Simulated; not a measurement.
# H2SO (triplet): from Hartree-Fock to the top rungs at distance O1–H3 along a hydrogen transfer = 1.236 Å, cc-pVDZ

Aim: climb from Hartree-Fock through coupled cluster and multireference methods for H2SO (triplet) at one geometry and basis, and see what each rung misses.

The runs use an electronic-structure code, Gaussian basis; cc-pVDZ, core rule «outside noble gas», up to 6 orbitals frozen.

Plan: UHF; CCSD(T) on ROHF; CCSD(T) on UHF; BCCD(T) on ROHF; CISD; CCSDT(Q) on ROHF; CCSDT(Q) on UHF; CASSCF and MRCISD+Q, 4 electrons in 4 orbitals; CASSCF and NEVPT2, 4 electrons in 4 orbitals; CASSCF and MRCISD+Q, 14 electrons in 10 orbitals; CASSCF and NEVPT4(SD), 14 electrons in 10 orbitals; CASSCF and NEVPT2, 14 electrons in 10 orbitals.

11 further runs of the same task are left out: 11 that didn't finish.

## (1) The geometry

The geometry derives from fragments relaxed apart (PBE0/def2-TZVP) and kept rigid, so it is no stationary point. A hydrogen atom is moved between rigid fragments.

4 atoms, charge 0, spin multiplicity 3.

Atoms are counted from 1 here; the program's logs count them from 0.

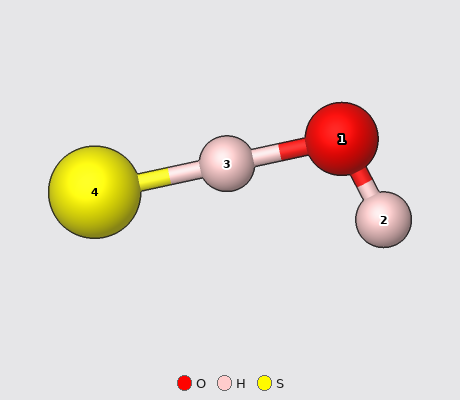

The structure; oxygen red, hydrogen pink, sulfur yellow; atoms are numbered from 1 in the order of the file.

In the tables R marks a restricted open-shell determinant and U an unrestricted one; 'pair' is the active space of 4 electrons in 4 orbitals; 'valence' is the active space of 14 electrons in 10 orbitals; energies count from the table's Hartree-Fock row.

## (2) UHF

Contents of in.yaml:

```yaml
crystal:
  periodic: [false, false, false]
  atoms:
    - {symbol: O, position_ang: [-0.912173, -0.231644, 0.000000]}
    - {symbol: H, position_ang: [-1.161482, 0.694932, 0.000000]}
    - {symbol: H, position_ang: [0.323827, -0.231644, 0.000000]}
    - {symbol: S, position_ang: [1.749827, -0.231644, 0.000000]}
basis:
  gaussian: {orbitals: cc-pVDZ}
magnetization: {spin_polarized: true, initial_magnetization: 2}
hamiltonian: {xc: hf}
output: {orbitals: {seedname: orbitals}}
```

Launch:

```
> dft run in.yaml --threads 1 --pin off --events-out ev --progress --plain --max-ram 2393MiB
```

What it wrote:

```text
Functional definition: HF
  name "HF"
  cite "Fock, Z. Phys. 61, 126 (1930) doi:10.1007/BF01340294"
  parent pbe
  exchange = exact_x
  correlation = 0
410 factors; integrals over basis functions are off by at most 1.5e-3 eV
mean field evaluation 1: about -12878.8129 eV, gradient 2.9e1 eV
mean field evaluation 2: about -12878.8333 eV, gradient 2.9e1 eV
mean field evaluation 4: about -12882.3340 eV, gradient 2.6e0 eV
mean field evaluation 8: about -12882.4662 eV, gradient 2.1e-1 eV
mean field evaluation 16: about -12882.4674 eV, gradient 1.5e-5 eV
mean field evaluation 32: about -12883.3545 eV, gradient 5.5e-1 eV
mean field evaluation 64: about -12883.3600 eV, gradient 9.4e-3 eV
mean field evaluation 96: about -12880.8691 eV, gradient 1.5e1 eV
mean field evaluation 128: about -12882.5386 eV, gradient 9.6e-1 eV
mean field evaluation 160: about -12882.6950 eV, gradient 8.6e-1 eV
mean field evaluation 192: about -12879.5416 eV, gradient 1.4e1 eV
mean field evaluation 224: about -12883.2600 eV, gradient 1.5e0 eV
mean field evaluation 256: about -12883.3188 eV, gradient 1.5e-6 eV
mean field evaluation 288: about -12883.3169 eV, gradient 3.9e-1 eV
mean field evaluation 320: about -12882.1600 eV, gradient 1.0e1 eV
mean field evaluation 352: about -12880.0841 eV, gradient 2.4e1 eV
mean field evaluation 384: about -12878.2042 eV, gradient 1.1e1 eV
mean field -12883.36045574 eV, -473.4547640930 hartree, gradient 2.4e-6 eV, S^2 2.048111; 8 other end points of the search recorded, 0 dependent functions left out
reference -12883.36045574 eV, -473.4547640930 hartree; 14, 12 occupied and 28, 30 virtual orbitals, 410 factors
Total energy: -12883.36045574 eV, -473.4547640930 hartree
```

Run time: 1.5 s. Hardware: 1 thread of Arm Neoverse V2, shared host.

From the report: ⟨S²⟩ of the determinant 2.048 (pure triplet: 2.00).

## (3) CCSD(T) on ROHF

Edit in.yaml of step 2 so:

```diff
@@ -9,4 +9,3 @@
   gaussian: {orbitals: cc-pVDZ}
-magnetization: {spin_polarized: true, initial_magnetization: 2}
-hamiltonian: {xc: hf}
-output: {orbitals: {seedname: orbitals}}
+magnetization: {spin_polarized: false, initial_magnetization: 2}
+correlation: {method: ccsd_t, electrons: outside_noble_gas}
```

Launched as before.

What it wrote, shortened:

```text
Functional definition: HF
  name "HF"
  cite "Fock, Z. Phys. 61, 126 (1930) doi:10.1007/BF01340294"
  parent pbe
[...]
410 factors; integrals over basis functions are off by at most 1.5e-3 eV
[...]
mean field -12882.92737069 eV, -473.4388485110 hartree, gradient 1.5e-6 eV, S^2 2.000000; 17 other end points of the search recorded, 0 dependent functions left out
[...]
determinant -12882.92737069 eV, -473.4388485110 hartree, with singles and doubles -12892.15038327 eV, -473.7777879717 hartree
determinant -12882.88684157 eV, -473.4373590932 hartree, with singles and doubles -12892.09457483 eV, -473.7757370496 hartree
determinant -12882.51150286 eV, -473.4235656501 hartree, with singles and doubles -12891.13270581 eV, -473.7403890151 hartree
determinant -12882.46418404 eV, -473.4218267156 hartree, with singles and doubles -12890.94688044 eV, -473.7335600585 hartree
determinant -12882.92737069 eV, -473.4388485110 hartree, with singles and doubles -12892.15428846 eV, -473.7779314850 hartree
determinant -12882.88684157 eV, -473.4373590932 hartree, with singles and doubles -12892.09630695 eV, -473.7758007037 hartree
6 core orbitals not correlated: weight in the atoms' cores, before any rotation towards them, 1.000 or more for the frozen orbitals, at most 0.000 for the correlated occupied ones
reference -12882.92737069 eV, -473.4388485110 hartree; 8, 6 occupied and 28, 30 virtual orbitals, 410 factors
second order -8.09742569 eV of doubles, -0.23341111 eV of singles
cycle   1  -9.22692327 eV  change   -5.5e-6 eV  update   4.6e-6
perturbative correction -0.20168093 eV, -0.0074116373 hartree
Total energy: -12892.35597488 eV, -473.7853433241 hartree
```

Wall time 11 s (1 thread of Arm Neoverse V2, shared host).

From the report: correlation -9.4286 eV; T1 0.041; largest double amplitude 0.07.

## (4) CCSD(T) on UHF

Edit in.yaml of step 3 so:

```diff
@@ -9,3 +9,3 @@
   gaussian: {orbitals: cc-pVDZ}
-magnetization: {spin_polarized: false, initial_magnetization: 2}
+magnetization: {spin_polarized: true, initial_magnetization: 2}
 correlation: {method: ccsd_t, electrons: outside_noble_gas}
```

Same command.

What it wrote, shortened:

```text
Functional definition: HF
  name "HF"
  cite "Fock, Z. Phys. 61, 126 (1930) doi:10.1007/BF01340294"
  parent pbe
[...]
410 factors; integrals over basis functions are off by at most 1.5e-3 eV
[...]
mean field -12883.36045574 eV, -473.4547640930 hartree, gradient 2.7e-6 eV, S^2 2.048111; 22 other end points of the search recorded, 0 dependent functions left out
determinant -12883.36045574 eV, -473.4547640930 hartree, with singles and doubles -12892.16552929 eV, -473.7783445776 hartree
determinant -12883.31878571 eV, -473.4532327477 hartree, with singles and doubles -12892.10960066 eV, -473.7762892384 hartree
determinant -12882.73044327 eV, -473.4316115618 hartree, with singles and doubles -12891.13271333 eV, -473.7403892912 hartree
determinant -12882.68024100 eV, -473.4297666625 hartree, with singles and doubles -12890.95101710 eV, -473.7337120778 hartree
[...]
determinant -12881.93552397 eV, -473.4023988164 hartree, with singles and doubles -12891.42936855 eV, -473.7512911695 hartree
determinant -12880.73686857 eV, -473.3583490428 hartree, with singles and doubles -12888.94264669 eV, -473.6599058266 hartree
determinant -12883.36045574 eV, -473.4547640930 hartree, with singles and doubles -12892.17000039 eV, -473.7785088878 hartree
determinant -12883.31878571 eV, -473.4532327477 hartree, with singles and doubles -12892.11187234 eV, -473.7763727211 hartree
6 core orbitals not correlated: weight in the atoms' cores, before any rotation towards them, 1.000 or more for the frozen orbitals, at most 0.000 for the correlated occupied ones
reference -12883.36045574 eV, -473.4547640930 hartree; 8, 6 occupied and 28, 30 virtual orbitals, 410 factors
second order -7.85883980 eV of doubles, -0.00000000 eV of singles
cycle   1  -8.80954709 eV  change   -2.4e-6 eV  update   3.5e-6
perturbative correction -0.18648083 eV, -0.0068530443 hartree
Total energy: -12892.35648366 eV, -473.7853620214 hartree
```

Run time: 7 s. Hardware: 1 thread of Arm Neoverse V2, shared host.

From the report: ⟨S²⟩ of the determinant 2.048 (pure triplet: 2.00); correlation -8.9960 eV; T1 0.027; largest double amplitude 0.06.

## (5) BCCD(T) on ROHF

Edit in.yaml of step 4 so:

```diff
@@ -9,3 +9,3 @@
   gaussian: {orbitals: cc-pVDZ}
-magnetization: {spin_polarized: true, initial_magnetization: 2}
-correlation: {method: ccsd_t, electrons: outside_noble_gas}
+magnetization: {spin_polarized: false, initial_magnetization: 2}
+correlation: {method: bccd_t, electrons: outside_noble_gas}
```

Launched as before.

What it wrote, shortened:

```text
Functional definition: HF
  name "HF"
  cite "Fock, Z. Phys. 61, 126 (1930) doi:10.1007/BF01340294"
  parent pbe
[...]
410 factors; integrals over basis functions are off by at most 1.5e-3 eV
[...]
mean field -12882.92737069 eV, -473.4388485110 hartree, gradient 1.5e-6 eV, S^2 2.000000; 17 other end points of the search recorded, 0 dependent functions left out
[...]
determinant -12882.92737069 eV, -473.4388485110 hartree, with singles and doubles -12892.15038327 eV, -473.7777879717 hartree
determinant -12882.88684157 eV, -473.4373590932 hartree, with singles and doubles -12892.09457483 eV, -473.7757370496 hartree
determinant -12882.51150286 eV, -473.4235656501 hartree, with singles and doubles -12891.13270581 eV, -473.7403890151 hartree
determinant -12882.46418404 eV, -473.4218267156 hartree, with singles and doubles -12890.94688044 eV, -473.7335600585 hartree
determinant -12882.92737069 eV, -473.4388485110 hartree, with singles and doubles -12892.15428846 eV, -473.7779314850 hartree
determinant -12882.88684157 eV, -473.4373590932 hartree, with singles and doubles -12892.09630695 eV, -473.7758007037 hartree
6 core orbitals not correlated: weight in the atoms' cores, before any rotation towards them, 1.000 or more for the frozen orbitals, at most 0.000 for the correlated occupied ones
reference -12882.92737069 eV, -473.4388485110 hartree; 8, 6 occupied and 28, 30 virtual orbitals, 410 factors
second order -8.09742569 eV of doubles, -0.23341111 eV of singles
cycle   1  -9.22461715 eV  change    2.3e-3 eV  update   2.0e-2
[...]
cycle  14  -9.22584066 eV  change    7.7e-7 eV  update   1.4e-5
perturbative correction -0.20588617 eV, -0.0075661772 hartree
Total energy: -12892.35909752 eV, -473.7854580791 hartree
```

Run time: 11 s. Hardware: 1 thread of Arm Neoverse V2, shared host.

From the report: correlation -9.4317 eV; largest double amplitude 0.06.

## (6) CISD

Edit in.yaml of step 5 so:

```diff
@@ -10,2 +10,2 @@
 magnetization: {spin_polarized: false, initial_magnetization: 2}
-correlation: {method: bccd_t, electrons: outside_noble_gas}
+correlation: {active_space: {ras: {orbitals: [6, 2, 28], electrons: 14, max_holes: 2, max_particles: 2}, fixed_orbitals: true}}
```

The command is unchanged.

What it wrote, shortened:

```text
Functional definition: HF
  name "HF"
  cite "Fock, Z. Phys. 61, 126 (1930) doi:10.1007/BF01340294"
  parent pbe
[...]
410 factors; integrals over basis functions are off by at most 1.5e-3 eV
[...]
mean field -12882.92737069 eV, -473.4388485110 hartree, gradient 1.5e-6 eV, S^2 2.000000; 17 other end points of the search recorded, 0 dependent functions left out
reference -12882.92737069 eV, -473.4388485110 hartree; 14, 12 occupied and 28, 30 virtual orbitals, 410 factors
state -12891.33102226 eV, -473.7476770100 hartree
Total energy: -12891.33102226 eV, -473.7476770100 hartree
```

Run time: 6 s. Hardware: 1 thread of Arm Neoverse V2, shared host.

From the report: 124,232 determinants.

## (7) CCSDT(Q) on ROHF

Edit in.yaml of step 6 so:

```diff
@@ -10,2 +10,2 @@
 magnetization: {spin_polarized: false, initial_magnetization: 2}
-correlation: {active_space: {ras: {orbitals: [6, 2, 28], electrons: 14, max_holes: 2, max_particles: 2}, fixed_orbitals: true}}
+correlation: {method: ccsdt_q, electrons: outside_noble_gas}
```

Same command.

What it wrote, shortened:

```text
Functional definition: HF
  name "HF"
  cite "Fock, Z. Phys. 61, 126 (1930) doi:10.1007/BF01340294"
  parent pbe
[...]
744 factors; integrals over basis functions are off by at most 2.2e-7 eV
[...]
mean field -12882.92742163 eV, -473.4388503830 hartree, gradient 1.5e-6 eV, S^2 2.000000; 17 other end points of the search recorded, 0 dependent functions left out
[...]
determinant -12882.92742163 eV, -473.4388503830 hartree, with singles and doubles -12892.15045018 eV, -473.7777904309 hartree
determinant -12882.88689287 eV, -473.4373609787 hartree, with singles and doubles -12892.09464258 eV, -473.7757395393 hartree
determinant -12882.51154610 eV, -473.4235672391 hartree, with singles and doubles -12891.13276653 eV, -473.7403912462 hartree
determinant -12882.46422403 eV, -473.4218281853 hartree, with singles and doubles -12890.94694027 eV, -473.7335622574 hartree
determinant -12882.92742163 eV, -473.4388503830 hartree, with singles and doubles -12892.15435562 eV, -473.7779339531 hartree
determinant -12882.88689287 eV, -473.4373609787 hartree, with singles and doubles -12892.09637467 eV, -473.7758031923 hartree
6 core orbitals not correlated: weight in the atoms' cores, before any rotation towards them, 1.000 or more for the frozen orbitals, at most 0.000 for the correlated occupied ones
reference -12882.92742163 eV, -473.4388503830 hartree; 8, 6 occupied and 28, 30 virtual orbitals, 744 factors
second order -8.09746167 eV of doubles, -0.23341109 eV of singles
cycle   1  -8.82140911 eV  change   -4.8e-1 eV  update   9.0e-2
[...]
cycle  30  -9.45325418 eV  change    9.1e-7 eV  update   1.0e-6
perturbative correction -0.02328839 eV, -0.0008558325 hartree
Total energy: -12892.40396420 eV, -473.7871068990 hartree
```

It took 50 s on 1 thread of Arm Neoverse V2, shared host; peak memory 0.63 GiB.

From the report: correlation -9.4765 eV; T1 0.044; largest double amplitude 0.08.

## (8) CCSDT(Q) on UHF

Edit in.yaml of step 7 so:

```diff
@@ -9,3 +9,3 @@
   gaussian: {orbitals: cc-pVDZ}
-magnetization: {spin_polarized: false, initial_magnetization: 2}
+magnetization: {spin_polarized: true, initial_magnetization: 2}
 correlation: {method: ccsdt_q, electrons: outside_noble_gas}
```

Launched as before.

What it wrote, shortened:

```text
Functional definition: HF
  name "HF"
  cite "Fock, Z. Phys. 61, 126 (1930) doi:10.1007/BF01340294"
  parent pbe
[...]
744 factors; integrals over basis functions are off by at most 2.2e-7 eV
[...]
mean field -12883.36050719 eV, -473.4547659840 hartree, gradient 2.7e-6 eV, S^2 2.048111; 22 other end points of the search recorded, 0 dependent functions left out
determinant -12883.36050719 eV, -473.4547659840 hartree, with singles and doubles -12892.16559600 eV, -473.7783470294 hartree
determinant -12883.31883769 eV, -473.4532346578 hartree, with singles and doubles -12892.10966828 eV, -473.7762917235 hartree
determinant -12882.73048602 eV, -473.4316131329 hartree, with singles and doubles -12891.13277364 eV, -473.7403915077 hartree
determinant -12882.68028022 eV, -473.4297681039 hartree, with singles and doubles -12890.95107661 eV, -473.7337142649 hartree
[...]
determinant -12880.73691466 eV, -473.3583507365 hartree, with singles and doubles -12888.94271767 eV, -473.6599084354 hartree
determinant -12883.36050719 eV, -473.4547659840 hartree, with singles and doubles -12892.17006734 eV, -473.7785113481 hartree
determinant -12883.31883769 eV, -473.4532346578 hartree, with singles and doubles -12892.11193983 eV, -473.7763752015 hartree
6 core orbitals not correlated: weight in the atoms' cores, before any rotation towards them, 1.000 or more for the frozen orbitals, at most 0.000 for the correlated occupied ones
reference -12883.36050719 eV, -473.4547659840 hartree; 8, 6 occupied and 28, 30 virtual orbitals, 744 factors
second order -7.85887371 eV of doubles, -0.00000000 eV of singles
cycle   1  -8.42829767 eV  change   -5.7e-1 eV  update   8.0e-2
[...]
cycle  33  -9.02184881 eV  change   -6.3e-7 eV  update   2.7e-7
perturbative correction -0.02180152 eV, -0.0008011911 hartree
Total energy: -12892.40415753 eV, -473.7871140038 hartree
```

It took 40 s on 1 thread of Arm Neoverse V2, shared host; peak memory 0.46 GiB.

From the report: ⟨S²⟩ of the determinant 2.048 (pure triplet: 2.00); correlation -9.0437 eV; T1 0.030; largest double amplitude 0.07.

## (9) CASSCF and MRCISD+Q, 4 electrons in 4 orbitals

Edit in.yaml of step 8 so:

```diff
@@ -9,3 +9,3 @@
   gaussian: {orbitals: cc-pVDZ}
-magnetization: {spin_polarized: true, initial_magnetization: 2}
-correlation: {method: ccsdt_q, electrons: outside_noble_gas}
+magnetization: {spin_polarized: false, initial_magnetization: 2}
+correlation: {method: fic_mrcisd_q, electrons: outside_noble_gas, active_space: {window: {electrons: 4, orbitals: 4}}}
```

Same command.

What it wrote, shortened:

```text
Functional definition: HF
  name "HF"
  cite "Fock, Z. Phys. 61, 126 (1930) doi:10.1007/BF01340294"
  parent pbe
[...]
410 factors; integrals over basis functions are off by at most 1.5e-3 eV
[...]
mean field -12882.92737069 eV, -473.4388485110 hartree, gradient 1.5e-6 eV, S^2 2.000000; 17 other end points of the search recorded, 0 dependent functions left out
reference -12882.92737069 eV, -473.4388485110 hartree; 14, 12 occupied and 28, 30 virtual orbitals, 410 factors
state -12883.73884219 eV, -473.4686695388 hartree
contracted CI cycle   1: correlation 0.00000000 eV, 0.0000000000 hartree, residual 2.82e1 eV
contracted CI cycle   2: correlation -7.59452737 eV, -0.2790937331 hartree, residual 4.01e0 eV
contracted CI cycle   3: correlation -7.78182637 eV, -0.2859768442 hartree, residual 9.24e-1 eV
contracted CI cycle   4: correlation -7.79310487 eV, -0.2863913217 hartree, residual 2.19e-1 eV
contracted CI cycle   5: correlation -7.79387624 eV, -0.2864196689 hartree, residual 7.62e-2 eV
contracted CI cycle   6: correlation -7.79398583 eV, -0.2864236964 hartree, residual 3.35e-2 eV
contracted CI cycle   7: correlation -7.79400821 eV, -0.2864245186 hartree, residual 1.43e-2 eV
contracted CI cycle   8: correlation -7.79401155 eV, -0.2864246415 hartree, residual 4.96e-3 eV
contracted CI cycle   9: correlation -7.79401198 eV, -0.2864246573 hartree, residual 2.02e-3 eV
contracted CI cycle  10: correlation -7.79401206 eV, -0.2864246601 hartree, residual 9.00e-4 eV
state -12883.73884219 eV, -473.4686695388 hartree; corrected -12892.27193461 eV, -473.7822549011 hartree
Total energy: -12892.27193461 eV, -473.7822549011 hartree
```

It took 4.1 s on 1 thread of Arm Neoverse V2, shared host.

From the report: 18 determinants; active occupations 1.96, 1.00, 1.00, 0.04.

## (10) CASSCF and NEVPT2, 4 electrons in 4 orbitals

Edit in.yaml of step 9 so:

```diff
@@ -10,2 +10,2 @@
 magnetization: {spin_polarized: false, initial_magnetization: 2}
-correlation: {method: fic_mrcisd_q, electrons: outside_noble_gas, active_space: {window: {electrons: 4, orbitals: 4}}}
+correlation: {method: sc_nevpt2, electrons: outside_noble_gas, active_space: {window: {electrons: 4, orbitals: 4}}}
```

Same command.

What it wrote, shortened:

```text
Functional definition: HF
  name "HF"
  cite "Fock, Z. Phys. 61, 126 (1930) doi:10.1007/BF01340294"
  parent pbe
[...]
410 factors; integrals over basis functions are off by at most 1.5e-3 eV
[...]
mean field -12882.92737069 eV, -473.4388485110 hartree, gradient 1.5e-6 eV, S^2 2.000000; 17 other end points of the search recorded, 0 dependent functions left out
reference -12882.92737069 eV, -473.4388485110 hartree; 14, 12 occupied and 28, 30 virtual orbitals, 410 factors
state -12883.73884219 eV, -473.4686695388 hartree
state -12883.73884219 eV, -473.4686695388 hartree; corrected -12891.42367346 eV, -473.7510818787 hartree
Total energy: -12891.42367346 eV, -473.7510818787 hartree
```

Wall time 3.6 s (1 thread of Arm Neoverse V2, shared host).

From the report: 18 determinants; active occupations 1.96, 1.00, 1.00, 0.04.

## (11) CASSCF and MRCISD+Q, 14 electrons in 10 orbitals

Edit in.yaml of step 10 so:

```diff
@@ -10,2 +10,2 @@
 magnetization: {spin_polarized: false, initial_magnetization: 2}
-correlation: {method: sc_nevpt2, electrons: outside_noble_gas, active_space: {window: {electrons: 4, orbitals: 4}}}
+correlation: {method: fic_mrcisd_q, electrons: outside_noble_gas, active_space: {window: {electrons: 14, orbitals: 10}, shells: [{species: H, l: s, shell: 1}, {species: O, l: s, shell: 2}, {species: O, l: p, shell: 2}, {species: S, l: s, shell: 3}, {species: S, l: p, shell: 3}]}}
```

Same command.

What it wrote, shortened:

```text
Functional definition: HF
  name "HF"
  cite "Fock, Z. Phys. 61, 126 (1930) doi:10.1007/BF01340294"
  parent pbe
[...]
744 factors; integrals over basis functions are off by at most 2.2e-7 eV
[...]
mean field -12882.92742163 eV, -473.4388503830 hartree, gradient 1.5e-6 eV, S^2 2.000000; 17 other end points of the search recorded, 0 dependent functions left out
reference -12882.92742163 eV, -473.4388503830 hartree; 14, 12 occupied and 28, 30 virtual orbitals, 744 factors
state -12884.74652163 eV, -473.5057010749 hartree
contracted CI cycle   1: correlation 0.00000000 eV, 0.0000000000 hartree, residual 2.67e1 eV
contracted CI cycle   2: correlation -6.75224509 eV, -0.2481404303 hartree, residual 4.76e0 eV
contracted CI cycle   3: correlation -6.99317665 eV, -0.2569945016 hartree, residual 1.03e0 eV
contracted CI cycle   4: correlation -7.00495613 eV, -0.2574273895 hartree, residual 2.57e-1 eV
contracted CI cycle   5: correlation -7.00568695 eV, -0.2574542467 hartree, residual 5.77e-2 eV
contracted CI cycle   6: correlation -7.00572241 eV, -0.2574555499 hartree, residual 1.22e-2 eV
contracted CI cycle   7: correlation -7.00572391 eV, -0.2574556049 hartree, residual 2.47e-3 eV
contracted CI cycle   8: correlation -7.00572397 eV, -0.2574556073 hartree, residual 5.29e-4 eV
state -12884.74652163 eV, -473.5057010749 hartree; corrected -12892.34437607 eV, -473.7849170759 hartree
Total energy: -12892.34437607 eV, -473.7849170759 hartree
Checks for a lower state left out: starts, orbital_swaps
```

Run time: 8.5 s. Hardware: 1 thread of Arm Neoverse V2, shared host; peak memory 0.54 GiB.

From the report: 7,168 determinants; active occupations 2.00, 2.00, 2.00, 2.00, 1.98, 1.96, 1.01, 1.00, 0.04, 0.02.

[end of part 1 of 2]
